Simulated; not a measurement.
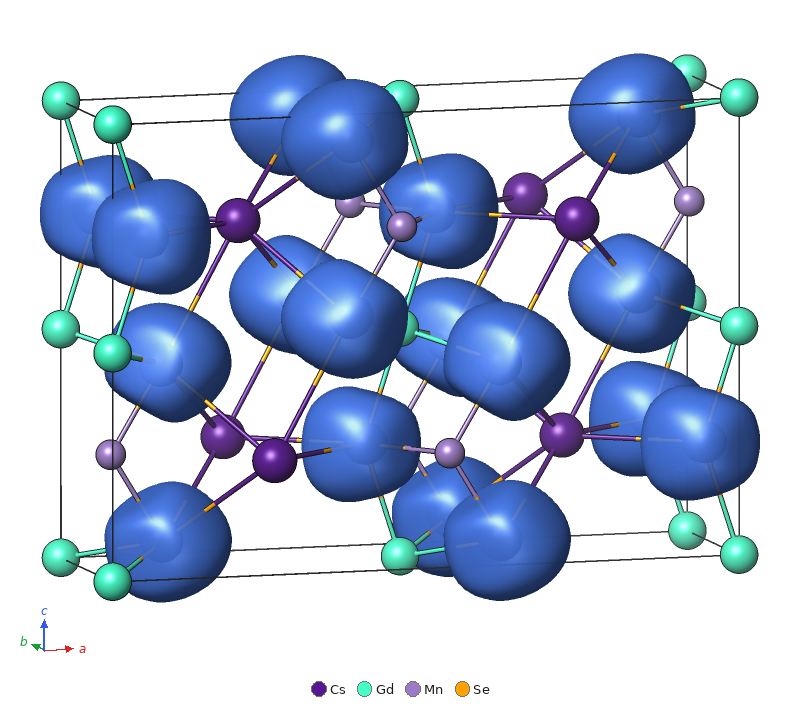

Figure 1: CsGdMnSe3. Isosurface of the electron localisation function at 0.6 (blue), seen slightly off an axis. Only the valence region is drawn (cores and ρ < 0.01 e/Å³ removed). Sticks mark near contacts.

Space group Cmc2₁ (the run itself found Cm); Hubbard U of 2.53 eV on Gd f and 2.94 eV on Mn d only; spin-polarised.

Computed with an electronic-structure code, DFT, PAW plane waves, LDA+U.

Core electrons are frozen (PAW), and the valence fields are smoothed inside the atomic spheres.

```yaml
crystal:
  lattice:
    - [0.00000, -15.38420, 0.00000]
    - [4.16103, 0.00000, 0.00000]
    - [0.00000, 0.00000, 10.84587]
  atoms:
    - { symbol: Cs, position: [0.25875, 0.00000, 0.25005] }
    - { symbol: Cs, position: [0.75875, 0.50000, 0.25005] }
    - { symbol: Cs, position: [0.74125, 0.00000, 0.75005] }
    - { symbol: Cs, position: [0.24125, 0.50000, 0.75005] }
    - { symbol: Gd, position: [0.00008, 0.00000, 0.00046] }
    - { symbol: Gd, position: [0.50008, 0.50000, 0.00046] }
    - { symbol: Gd, position: [0.99992, 0.00000, 0.50046] }
    - { symbol: Gd, position: [0.49992, 0.50000, 0.50046] }
    - { symbol: Mn, position: [0.53822, 0.00000, 0.24978] }
    - { symbol: Mn, position: [0.03822, 0.50000, 0.24978] }
    - { symbol: Mn, position: [0.46178, 0.00000, 0.74978] }
    - { symbol: Mn, position: [0.96178, 0.50000, 0.74978] }
    - { symbol: Se, position: [0.62154, 0.00000, 0.05564] }
    - { symbol: Se, position: [0.12154, 0.50000, 0.05564] }
    - { symbol: Se, position: [0.37846, 0.00000, 0.55564] }
    - { symbol: Se, position: [0.87846, 0.50000, 0.55564] }
    - { symbol: Se, position: [0.37896, 0.00000, 0.94382] }
    - { symbol: Se, position: [0.87896, 0.50000, 0.94382] }
    - { symbol: Se, position: [0.62104, 0.00000, 0.44382] }
    - { symbol: Se, position: [0.12104, 0.50000, 0.44382] }
    - { symbol: Se, position: [0.94251, 0.00000, 0.25025] }
    - { symbol: Se, position: [0.44251, 0.50000, 0.25025] }
    - { symbol: Se, position: [0.05749, 0.00000, 0.75025] }
    - { symbol: Se, position: [0.55749, 0.50000, 0.75025] }
```

> Identify the bonds, lone pairs and shells in this picture.

The surface consists of twelve regions wrapped around Se (the valence shell of each), counted in one cell of 24 atoms. Any copies at cell faces, edges or corners count once.

Values along some short contacts:
Mn–Se (2.46 Å): the ELF is about 0.50 at the midpoint. Gd–Se (2.85 Å): the ELF is about 0.30 at the midpoint and 0.15 at its lowest between the atoms: no shared electron pair shows on this line.

> How are the moments arranged in this solution?

Antiferromagnetic in this solution, which needn't be the ground state, with some nearest magnetic neighbours parallel and some opposed; site moments Gd: +6.9 μB (×2) and −6.9 μB (×2); Mn: +4.1 μB (×2) and −4.1 μB (×2) in one cell of 24 atoms.

Timing: the run behind this (12 atoms in its input) needed 12 min (wall time) on 2 threads of Intel Xeon Platinum 8488C (Sapphire Rapids), with a peak memory of 2 GiB. Launch command: `dft run input.yaml --threads 2 --pin off --max-ram 4096MiB --backend cpu --events-out ev --progress --plain --runs-dir out`. The host was shared with other jobs. The program was a development build.
